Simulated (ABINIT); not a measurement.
## Run report: Cr, phonons q calculation (part 1 of 3)

Cr (Im-3m, 1 atom in the cell), computed with Kohn-Sham DFT of a periodic cell, PBE, PseudoDojo NC SR PBE v0.4.1 standard, spin-polarised (ABINIT 10.8.3).

The structure derives from a Materials Project entry.

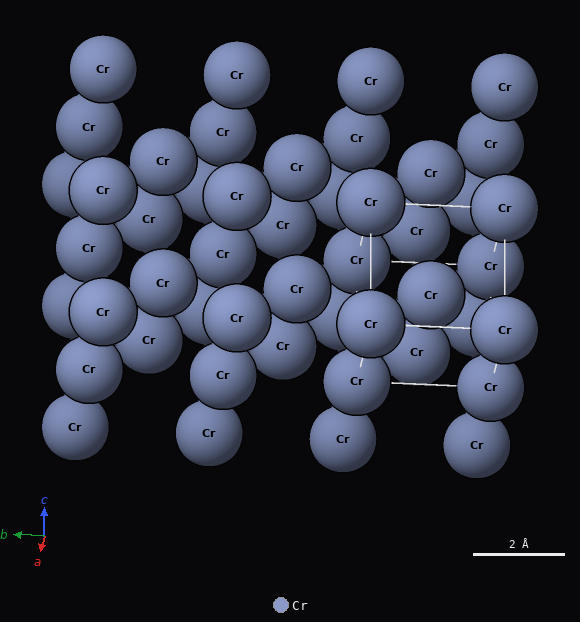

**Figure 1.** The input geometry (spheres-only view of the cell 2 times as large as that of the calculation, set on its symmetry axes, repeated 2 × 3 × 2, seen at an oblique angle). An atom can appear more than once, as a periodic image.

Input file:
```
ndtset 2

pp_dirpath "./"
pseudos "Cr.upf"

acell 3*1.0
rprim
    -2.8052033365     2.8052033365     2.8052033365
     2.8052033365    -2.8052033365     2.8052033365
     2.8052033365     2.8052033365    -2.8052033365
ntypat 1
znucl 24
natom 1
typat 1
xred
            0.0            0.0            0.0

ecut 1088.455450 eV

ngkpt 12 12 12
nshiftk 1
shiftk 0.0 0.0 0.0

ixc 11

nband 16
occopt 3
tsmear 0.136 eV

nsppol 2
spinat
     0.0000000000     0.0000000000     3.0000000000

nstep 80

prteig 0
prtebands 0
prtwf 0
prtden 0
prtpot 0

kptopt1 1
tolvrs1 1.0e-15
prtwf1 1
tolwfr1 1.0e-14
nbdbuf1 4
nline1 6

rfphon2 1
rfatpol2 1 1
rfdir2 1 1 1
getwfk2 1
kptopt2 3
nqpt2 1
qpt2 0.0 0.0 1/2
tolvrs2 1.0e-8
```

Machine: 4 threads of Arm Neoverse V1, 24 GiB of memory available, shared host.

Launch command:
```bash
mpirun --bind-to none -np 4 abinit run.abi > log 2>&1
```

What the program printed:
```
.Version 10.8.3 of ABINIT
 DATASET    1 : space group Im -3 m (#229); Bravais cI (body-center cubic)
================================================================================
 Values of the parameters that define the memory need for DATASET  1.
     intxc =       0    ionmov =       0      iscf =       7    lmnmax =       6
     lnmax =       6     mgfft =      30  mpssoang =       3    mqgrid =    3001
     natom =       1  nloc_mem =       1    nspden =       2   nspinor =       1
    nsppol =       2      nsym =      48    n1xccc =    2501    ntypat =       1
    occopt =       3   xclevel =       2
       mpw =        1088          nfft =       27000          nkpt =          72
================================================================================
================================================================================

 DATASET    2 : space group Im -3 m (#229); Bravais cI (body-center cubic)
================================================================================
 Values of the parameters that define the memory need for DATASET  2 (RF).
     intxc =       0      iscf =       7    lmnmax =       6     lnmax =       6
     mgfft =      30  mpssoang =       3    mqgrid =    3001     natom =       1
  nloc_mem =       1    nspden =       2   nspinor =       1    nsppol =       2
      nsym =      48    n1xccc =    2501    ntypat =       1    occopt =       3
   xclevel =       2
      nfft =       27000          nkpt =        1728
================================================================================
================================================================================

--------------------------------------------------------------------------------
------------- Echo of variables that govern the present computation ------------
--------------------------------------------------------------------------------
 -outvars: echo values of preprocessed input variables --------
            acell      1.0000000000E+00  1.0000000000E+00  1.0000000000E+00 Bohr
              amu      5.19961000E+01
             ecut      4.00000000E+01 Hartree
           getwfk1          0
           getwfk2          1
                       outvar_i_n : Printing only first  50 k-points.
              ixc          11
           jdtset        1    2
                       outvar_i_n : Printing only first  50 k-points.
           kptopt1          1
           kptopt2          3
         kptrlatt       12    0    0      0   12    0      0    0   12
          kptrlen      5.83050565E+01
            natom           1
            nband1         16
            nband2         16
           nbdbuf1          4
           nbdbuf2          2
           ndtset           2
            ngfft          30      30      30
             nkpt1         72
             nkpt2       1728
            nline1          6
            nline2          4
             nqpt1          0
             nqpt2          1
           nspden           2
           nsppol           2
            nstep          80
             nsym          48
           ntypat           1
                       prtocc : prtvol=0, do not print more k-points.
                       1.000000  1.000000  1.000000  1.000000  1.000000  1.000000
                       1.000000  0.000000  0.000000  0.000000  0.000000  0.000000
                       0.000000  0.000000  0.000000  0.000000
                       1.000000  1.000000  1.000000  1.000000  1.000000  1.000000
                       1.000000  0.000000  0.000000  0.000000  0.000000  0.000000
                       0.000000  0.000000  0.000000  0.000000
                       1.000000  1.000000  1.000000  1.000000  1.000000  1.000000
                       1.000000  0.000000  0.000000  0.000000  0.000000  0.000000
                       0.000000  0.000000  0.000000  0.000000
                       1.000000  1.000000  1.000000  1.000000  1.000000  1.000000
                       1.000000  0.000000  0.000000  0.000000  0.000000  0.000000
                       0.000000  0.000000  0.000000  0.000000
                       1.000000  1.000000  1.000000  1.000000  1.000000  1.000000
                       1.000000  0.000000  0.000000  0.000000  0.000000  0.000000
                       0.000000  0.000000  0.000000  0.000000
                       1.000000  1.000000  1.000000  1.000000  1.000000  1.000000
                       1.000000  0.000000  0.000000  0.000000  0.000000  0.000000
                       0.000000  0.000000  0.000000  0.000000
                       1.000000  1.000000  1.000000  1.000000  1.000000  1.000000
                       1.000000  0.000000  0.000000  0.000000  0.000000  0.000000
                       0.000000  0.000000  0.000000  0.000000
                       1.000000  1.000000  1.000000  1.000000  1.000000  1.000000
                       1.000000  0.000000  0.000000  0.000000  0.000000  0.000000
                       0.000000  0.000000  0.000000  0.000000
                       1.000000  1.000000  1.000000  1.000000  1.000000  1.000000
                       1.000000  0.000000  0.000000  0.000000  0.000000  0.000000
                       0.000000  0.000000  0.000000  0.000000
                       1.000000  1.000000  1.000000  1.000000  1.000000  1.000000
                       1.000000  0.000000  0.000000  0.000000  0.000000  0.000000
                       0.000000  0.000000  0.000000  0.000000
                       1.000000  1.000000  1.000000  1.000000  1.000000  1.000000
                       1.000000  0.000000  0.000000  0.000000  0.000000  0.000000
                       0.000000  0.000000  0.000000  0.000000
                       1.000000  1.000000  1.000000  1.000000  1.000000  1.000000
                       1.000000  0.000000  0.000000  0.000000  0.000000  0.000000
                       0.000000  0.000000  0.000000  0.000000
                       1.000000  1.000000  1.000000  1.000000  1.000000  1.000000
                       1.000000  0.000000  0.000000  0.000000  0.000000  0.000000
                       0.000000  0.000000  0.000000  0.000000
                       1.000000  1.000000  1.000000  1.000000  1.000000  1.000000
                       1.000000  0.000000  0.000000  0.000000  0.000000  0.000000
                       0.000000  0.000000  0.000000  0.000000
                       1.000000  1.000000  1.000000  1.000000  1.000000  1.000000
                       1.000000  0.000000  0.000000  0.000000  0.000000  0.000000
                       0.000000  0.000000  0.000000  0.000000
                       1.000000  1.000000  1.000000  1.000000  1.000000  1.000000
                       1.000000  0.000000  0.000000  0.000000  0.000000  0.000000
                       0.000000  0.000000  0.000000  0.000000
                       1.000000  1.000000  1.000000  1.000000  1.000000  1.000000
                       1.000000  0.000000  0.000000  0.000000  0.000000  0.000000
                       0.000000  0.000000  0.000000  0.000000
                       1.000000  1.000000  1.000000  1.000000  1.000000  1.000000
                       1.000000  0.000000  0.000000  0.000000  0.000000  0.000000
                       0.000000  0.000000  0.000000  0.000000
                       1.000000  1.000000  1.000000  1.000000  1.000000  1.000000
                       1.000000  0.000000  0.000000  0.000000  0.000000  0.000000
                       0.000000  0.000000  0.000000  0.000000
                       1.000000  1.000000  1.000000  1.000000  1.000000  1.000000
                       1.000000  0.000000  0.000000  0.000000  0.000000  0.000000
                       0.000000  0.000000  0.000000  0.000000
                       1.000000  1.000000  1.000000  1.000000  1.000000  1.000000
                       1.000000  0.000000  0.000000  0.000000  0.000000  0.000000
                       0.000000  0.000000  0.000000  0.000000
                       1.000000  1.000000  1.000000  1.000000  1.000000  1.000000
                       1.000000  0.000000  0.000000  0.000000  0.000000  0.000000
                       0.000000  0.000000  0.000000  0.000000
                       1.000000  1.000000  1.000000  1.000000  1.000000  1.000000
                       1.000000  0.000000  0.000000  0.000000  0.000000  0.000000
                       0.000000  0.000000  0.000000  0.000000
                       1.000000  1.000000  1.000000  1.000000  1.000000  1.000000
                       1.000000  0.000000  0.000000  0.000000  0.000000  0.000000
                       0.000000  0.000000  0.000000  0.000000
                       1.000000  1.000000  1.000000  1.000000  1.000000  1.000000
                       1.000000  0.000000  0.000000  0.000000  0.000000  0.000000
                       0.000000  0.000000  0.000000  0.000000
                       1.000000  1.000000  1.000000  1.000000  1.000000  1.000000
                       1.000000  0.000000  0.000000  0.000000  0.000000  0.000000
                       0.000000  0.000000  0.000000  0.000000
                       1.000000  1.000000  1.000000  1.000000  1.000000  1.000000
                       1.000000  0.000000  0.000000  0.000000  0.000000  0.000000
                       0.000000  0.000000  0.000000  0.000000
                       1.000000  1.000000  1.000000  1.000000  1.000000  1.000000
                       1.000000  0.000000  0.000000  0.000000  0.000000  0.000000
                       0.000000  0.000000  0.000000  0.000000
                       1.000000  1.000000  1.000000  1.000000  1.000000  1.000000
                       1.000000  0.000000  0.000000  0.000000  0.000000  0.000000
                       0.000000  0.000000  0.000000  0.000000
                       1.000000  1.000000  1.000000  1.000000  1.000000  1.000000
                       1.000000  0.000000  0.000000  0.000000  0.000000  0.000000
                       0.000000  0.000000  0.000000  0.000000
                       1.000000  1.000000  1.000000  1.000000  1.000000  1.000000
                       1.000000  0.000000  0.000000  0.000000  0.000000  0.000000
                       0.000000  0.000000  0.000000  0.000000
                       1.000000  1.000000  1.000000  1.000000  1.000000  1.000000
                       1.000000  0.000000  0.000000  0.000000  0.000000  0.000000
                       0.000000  0.000000  0.000000  0.000000
                       1.000000  1.000000  1.000000  1.000000  1.000000  1.000000
                       1.000000  0.000000  0.000000  0.000000  0.000000  0.000000
                       0.000000  0.000000  0.000000  0.000000
                       1.000000  1.000000  1.000000  1.000000  1.000000  1.000000
                       1.000000  0.000000  0.000000  0.000000  0.000000  0.000000
                       0.000000  0.000000  0.000000  0.000000
                       1.000000  1.000000  1.000000  1.000000  1.000000  1.000000
                       1.000000  0.000000  0.000000  0.000000  0.000000  0.000000
                       0.000000  0.000000  0.000000  0.000000
                       1.000000  1.000000  1.000000  1.000000  1.000000  1.000000
                       1.000000  0.000000  0.000000  0.000000  0.000000  0.000000
                       0.000000  0.000000  0.000000  0.000000
                       1.000000  1.000000  1.000000  1.000000  1.000000  1.000000
                       1.000000  0.000000  0.000000  0.000000  0.000000  0.000000
                       0.000000  0.000000  0.000000  0.000000
                       1.000000  1.000000  1.000000  1.000000  1.000000  1.000000
                       1.000000  0.000000  0.000000  0.000000  0.000000  0.000000
                       0.000000  0.000000  0.000000  0.000000
                       1.000000  1.000000  1.000000  1.000000  1.000000  1.000000
                       1.000000  0.000000  0.000000  0.000000  0.000000  0.000000
                       0.000000  0.000000  0.000000  0.000000
                       1.000000  1.000000  1.000000  1.000000  1.000000  1.000000
                       1.000000  0.000000  0.000000  0.000000  0.000000  0.000000
                       0.000000  0.000000  0.000000  0.000000
                       1.000000  1.000000  1.000000  1.000000  1.000000  1.000000
                       1.000000  0.000000  0.000000  0.000000  0.000000  0.000000
                       0.000000  0.000000  0.000000  0.000000
                       1.000000  1.000000  1.000000  1.000000  1.000000  1.000000
                       1.000000  0.000000  0.000000  0.000000  0.000000  0.000000
                       0.000000  0.000000  0.000000  0.000000
                       1.000000  1.000000  1.000000  1.000000  1.000000  1.000000
                       1.000000  0.000000  0.000000  0.000000  0.000000  0.000000
                       0.000000  0.000000  0.000000  0.000000
                       1.000000  1.000000  1.000000  1.000000  1.000000  1.000000
                       1.000000  0.000000  0.000000  0.000000  0.000000  0.000000
                       0.000000  0.000000  0.000000  0.000000
                       1.000000  1.000000  1.000000  1.000000  1.000000  1.000000
                       1.000000  0.000000  0.000000  0.000000  0.000000  0.000000
                       0.000000  0.000000  0.000000  0.000000
                       1.000000  1.000000  1.000000  1.000000  1.000000  1.000000
                       1.000000  0.000000  0.000000  0.000000  0.000000  0.000000
                       0.000000  0.000000  0.000000  0.000000
                       1.000000  1.000000  1.000000  1.000000  1.000000  1.000000
                       1.000000  0.000000  0.000000  0.000000  0.000000  0.000000
                       0.000000  0.000000  0.000000  0.000000
                       1.000000  1.000000  1.000000  1.000000  1.000000  1.000000
                       1.000000  0.000000  0.000000  0.000000  0.000000  0.000000
                       0.000000  0.000000  0.000000  0.000000
                       1.000000  1.000000  1.000000  1.000000  1.000000  1.000000
                       1.000000  0.000000  0.000000  0.000000  0.000000  0.000000
                       0.000000  0.000000  0.000000  0.000000
                       1.000000  1.000000  1.000000  1.000000  1.000000  1.000000
                       1.000000  0.000000  0.000000  0.000000  0.000000  0.000000
                       0.000000  0.000000  0.000000  0.000000
                       prtocc : prtvol=0, do not print more k-points.
                       prtocc : prtvol=0, do not print more k-points.
                       1.000000  1.000000  1.000000  1.000000  1.000000  1.000000
                       1.000000  0.000000  0.000000  0.000000  0.000000  0.000000
                       0.000000  0.000000  0.000000  0.000000
                       1.000000  1.000000  1.000000  1.000000  1.000000  1.000000
                       1.000000  0.000000  0.000000  0.000000  0.000000  0.000000
                       0.000000  0.000000  0.000000  0.000000
                       1.000000  1.000000  1.000000  1.000000  1.000000  1.000000
                       1.000000  0.000000  0.000000  0.000000  0.000000  0.000000
                       0.000000  0.000000  0.000000  0.000000
                       1.000000  1.000000  1.000000  1.000000  1.000000  1.000000
                       1.000000  0.000000  0.000000  0.000000  0.000000  0.000000
                       0.000000  0.000000  0.000000  0.000000
```

Cost: the ABINIT run behind this took 17 min of wall time on 4 MPI ranks of Arm Neoverse V1. The machine was shared with other jobs, which can slow a run.
